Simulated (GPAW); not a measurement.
# GaS with and without local fields

GaS, hexagonal, space group P6₃/mmc (No. 194), with a = 3.585 Å and c = 15.500 Å. The response was computed with LDA in GPAW, with local fields in the random-phase approximation (RPA), on a mesh of 12 × 12 × 6 k-points, with Lorentzian lines of 0.20 eV full width, widened afterwards by a Gaussian of 0.40 eV to dampen the ripples of the k-mesh. The field points across the optic axis.

The dashed curve comes from the same bands and matrix elements, but takes the inner field as uniform.

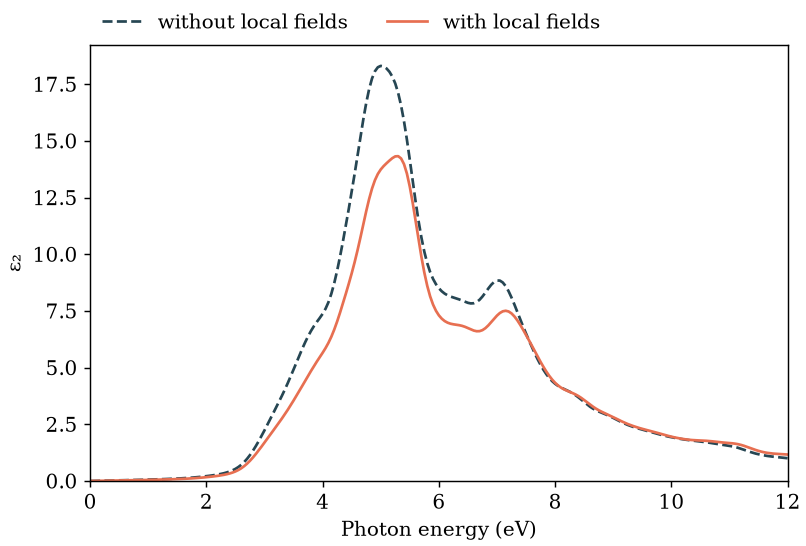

Local fields take the electrons' dielectric constant ε∞ from 7.68 to 6.59, a change of −14.2 %. Over the range shown they shrink the area under ε₂ by 15 %.

Small bumps, above all near the onset, can be left over from the k-mesh. Excitons are missing, so measured absorption is stronger near its onset. LDA as a rule gives too small a gap, so direct absorption probably starts at a higher energy in the real crystal.

Wall times in the study that this comes from, which may hold more runs than are used here (GPAW, LDA, GaS, 8 atoms, cutoff 450 eV), all on 1 thread of Arm Neoverse V1, shared host:

| run | k-mesh | local-field cutoff | wall time |
| --- | --- | --- | --- |
| SCF | 9×9×2 | – | 43 s |
| states at fixed density | 12×12×6 | – | 19 min |
| dielectric function | 12×12×6 | 120 eV | 7.4 min |

Each time is that of one step. Some steps read the files of earlier runs, which need not all be listed here.
